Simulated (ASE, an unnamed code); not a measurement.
# NaH9C4O7 (P-1) (84 atoms): cheaper and dearer calculations compared, part 4 of 4

One fixed geometry of NaH9C4O7 (P-1) (84 atoms) is solved on a ladder of settings. A setting counts as converged where the r.m.s. difference of forces stays under 1 % of the r.m.s. force.

unnamed code; Kohn-Sham DFT, PBE+D3(BJ), PAW (set soft_2), plane waves.

So far. Step 8 (Cutoff 500 eV): Forces differ from the reference by 5.1 meV/Å r.m.s., 1.1 % of their size, over a tolerance of 1 %; the energy by -3.7 meV/atom and the pressure by -0.022 GPa. This is the tighter run, so the reference isn't converged in this setting (nor is this run shown to be). Step 9 (Other settings): Forces differ from the reference by 0.005 meV/Å r.m.s., 0.001 % of their size, well within a tolerance of 1 %.

### 12. Distances and neighbours (continued)

Bond angles, per cent of each kind in bins of 5°:

```csv
angle (°),O-Na-O,H-O-Na,C-C-O,C-C-H,H-O-H
80–85,26.7,0.0,0.0,0.0,0.0
85–90,13.3,0.0,0.0,0.0,0.0
90–95,20.0,0.0,0.0,0.0,0.0
95–100,13.3,0.0,0.0,0.0,0.0
100–105,6.7,20.0,0.0,0.0,33.3
105–110,0.0,20.0,0.0,0.0,33.3
110–115,0.0,10.0,0.0,50.0,33.3
115–120,0.0,20.0,75.0,50.0,0.0
120–125,0.0,20.0,25.0,0.0,0.0
125–130,0.0,10.0,0.0,0.0,0.0
130–135,0.0,0.0,0.0,0.0,0.0
135–140,0.0,0.0,0.0,0.0,0.0
140–145,0.0,0.0,0.0,0.0,0.0
145–150,0.0,0.0,0.0,0.0,0.0
150–155,0.0,0.0,0.0,0.0,0.0
155–160,0.0,0.0,0.0,0.0,0.0
160–165,6.7,0.0,0.0,0.0,0.0
165–170,0.0,0.0,0.0,0.0,0.0
170–175,6.7,0.0,0.0,0.0,0.0
175–180,6.7,0.0,0.0,0.0,0.0
```

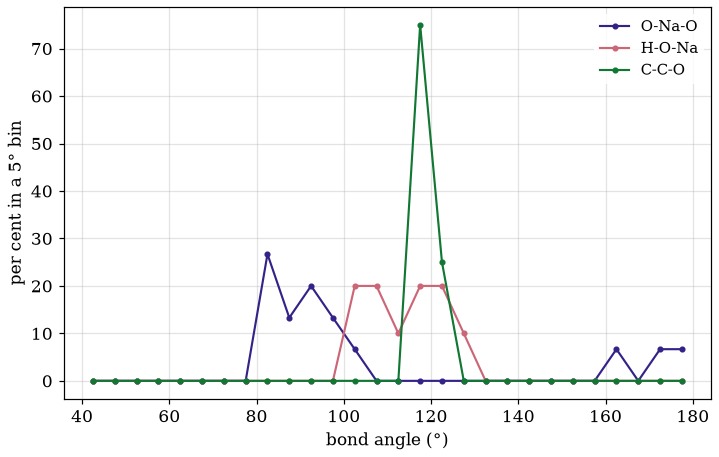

Distributions of the most common bond angles.

Bond angles (no mean is given where the spread exceeds 20°):

```csv
angle,count,mean (°),spread (°)
O-Na-O,60,-,-
H-O-Na,40,114,8.9
C-C-O,16,119,1.2
C-C-H,16,114,2.2
H-O-H,12,106,3.1
```

Hydrogen bonds between water molecules (O–O under 3.5 Å, H–O···O angle under 30°):

```csv
hydrogen bonds to other water,molecules
0,4
1,8
```

First shells of the ions:

```csv
ion,count,shell,mean number
Na,4,water O within 3.1 A,5
```

Bond length by coordination (bonds to H left out):

```csv
element,coordination,atoms,mean bond length (Å)
O,1,8,1.25
O,2,8,1.63
O,3,4,2.39
O,4,8,2.43
```

With the cutoffs above, all C atoms have 3, all H atoms have 1 and all Na atoms have 6 bonded neighbours. The 12 water molecules hold 0.67 hydrogen bonds each to other water on average, with a mean O–O distance of 2.85 Å. Ion shells in this frame: Na 5.0 (water O within 3.1 Å).

A closer look about O33, which bears the longest force: 14 atoms, nearest first, numbered in the order of the input, with positions taken from that point.

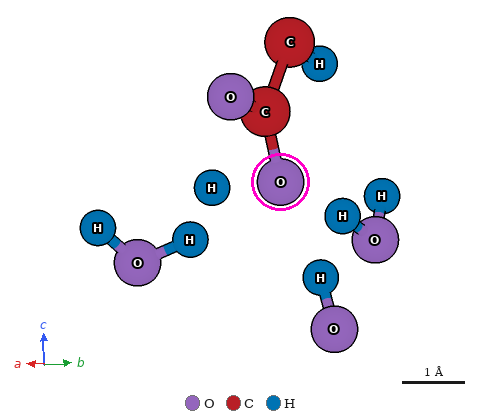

The atoms of the table, within 3.2 Å (arrows a, b, c point along x, y, z); some may hide others; the central atom is ringed.

```csv
atom,x,y,z,distance (Å),bonds,intrinsic-atomic-orbital charge (e),Fx,Fy,Fz (eV/Å)
O33,0.00,0.00,0.00,0.00,1,-0.53,-0.65,-0.03,-1.33
C27,0.50,0.01,1.14,1.25,3,0.51,-0.04,0.09,1.02
H56,-1.67,0.25,-0.53,1.77,1,0.37,0.15,-0.06,0.22
H11,-0.06,-1.72,-0.88,1.93,1,0.38,0.11,-0.07,-0.09
H17,0.52,0.98,-1.61,1.96,1,0.38,0.10,-0.36,-0.40
O35,1.74,0.03,1.36,2.21,1,-0.52,0.75,0.07,-0.19
C25,-0.45,-0.02,2.30,2.34,3,-0.20,-0.13,0.04,-0.96
H7,-1.49,-0.02,1.97,2.47,1,0.20,-0.09,-0.03,0.03
O82,-2.58,0.37,-0.90,2.75,3,-0.79,-0.08,-0.06,-0.39
H16,2.75,0.18,-0.16,2.77,1,0.37,-0.06,-0.01,0.26
O37,0.09,-2.63,-1.23,2.90,4,-0.80,-0.21,0.12,0.16
O41,0.79,1.36,-2.48,2.93,4,-0.82,0.02,0.63,0.18
H9,0.83,-2.96,-0.66,3.14,1,0.38,0.19,0.05,-0.09
H58,-3.20,0.18,-0.16,3.21,1,0.37,-0.06,-0.01,0.26
```

The column of bonds counts only the pairs H-O within 1.21 Å, H-C within 1.34 Å, O-C within 1.73 Å, O-Na within 2.88 Å, C-C within 1.85 Å; other neighbours, such as metal atoms beside each other in a compound, aren't counted, and periodic images can show an atom twice.

### 13. Results

```
free energy per atom                             : -314.6895 eV/atom
density                                          : 1.568 g/cm³
pressure                                         : 2.221 GPa
r.m.s. force component                           : 0.4718 eV/Å
gap (highest filled to lowest empty level) : 3.093 eV
wall time of the 8 DFT runs                      : 4.9 min
```

In words: Tightening the reference moves its forces by 1.1 % with a cutoff of 500 eV, so it isn't converged in the basis. No finished run tests a denser k-mesh on its own, so convergence there is open. Of the other numerical variants, scf.occupations.method = "tetrahedron" and scf.occupations.width removed (0.001 %) stays within 1 % of the reference; Γ point alone (4.9 %) and cutoff 300 eV (18 %) lie over 1 %. Among the changes of functional, dispersion, potentials or spin set against this reference, functional HSE06+D3(BJ) moves the forces most, by 395 meV/Å r.m.s. (84 %). The gap changes by +1.66 eV with HSE06 (besides, the parameters of the dispersion term change with the functional).

Filled and empty levels are parted by 3.09 eV on the run's k-points; the mesh holds the band edges only if they fold onto it, so the gap at this level can be narrower or closed, while semilocal functionals tend to narrow gaps against experiment. With the cutoffs above, all C atoms have 3, all H atoms have 1 and all Na atoms have 6 bonded neighbours. The 12 water molecules hold 0.67 hydrogen bonds each to other water on average, with a mean O–O distance of 2.85 Å.

What to keep in mind: The geometry starts from published positions and isn't relaxed at this level: its force components are 0.47 eV/Å r.m.s. The stress is far from hydrostatic: its diagonal is 2.0, -0.2, 4.9 GPa, compression counted positive. The pressure of 2.2 GPa belongs to a cell and atoms that aren't relaxed at this level.

Wall times in the study that this comes from, which may hold more runs than are used here (NaH9C4O7, 84 atoms), on shared hosts:

| program | run | level | k-mesh | cutoff | hardware | runs | wall time |
| --- | --- | --- | --- | --- | --- | --- | --- |
| ASE | building the cell | – | – | – | 1 thread of Intel Xeon at 2.80GHz (Skylake/Cascade Lake) | 1 | 1.8 s |
| unnamed code | SCF and DOS | PBE+D3(BJ) | 1×2×1 | 420 eV | 4 threads of Intel Xeon Platinum 8488C (Sapphire Rapids) | 2 | 6.7 to 9.1 s each |
| unnamed code | SCF and DOS (altered settings) | PBE+D3(BJ) | 1×1×1 | 420 eV | 4 threads of Intel Xeon Platinum 8488C (Sapphire Rapids) | 1 | 4.6 s |
| unnamed code | SCF and DOS | PBE+D3(BJ) | 1×2×1 | 930 eV | 4 threads of Intel Xeon Platinum 8488C (Sapphire Rapids) | 1 | 32 s |
| unnamed code | SCF and DOS (altered settings) | PBE+D3(BJ) | 1×2×1 | 300 eV | 4 threads of Intel Xeon Platinum 8488C (Sapphire Rapids) | 1 | 5.8 s |
| unnamed code | SCF and DOS | HSE06+D3(BJ) | 1×2×1 | 420 eV | 4 threads of Intel Xeon Platinum 8488C (Sapphire Rapids) | 1 | 3.7 min |
| unnamed code | SCF and DOS | RPBE+D3(BJ) | 1×2×1 | 420 eV | 4 threads of Intel Xeon Platinum 8488C (Sapphire Rapids) | 1 | 8.3 s |
| unnamed code | SCF and DOS | PBE+D3(BJ) | 1×2×1 | 500 eV | 4 threads of Intel Xeon Platinum 8488C (Sapphire Rapids) | 1 | 11 s |

[Logs are printed without paths, hosts, clocks, repeated set-up lines and the standing remarks that a program may print on its own settings, such as how far it seeks lower states.]

[Hosts, paths, dates, database ids (printed as entryN), source tags and the programs' standing remarks are cut or masked in the printed files.]
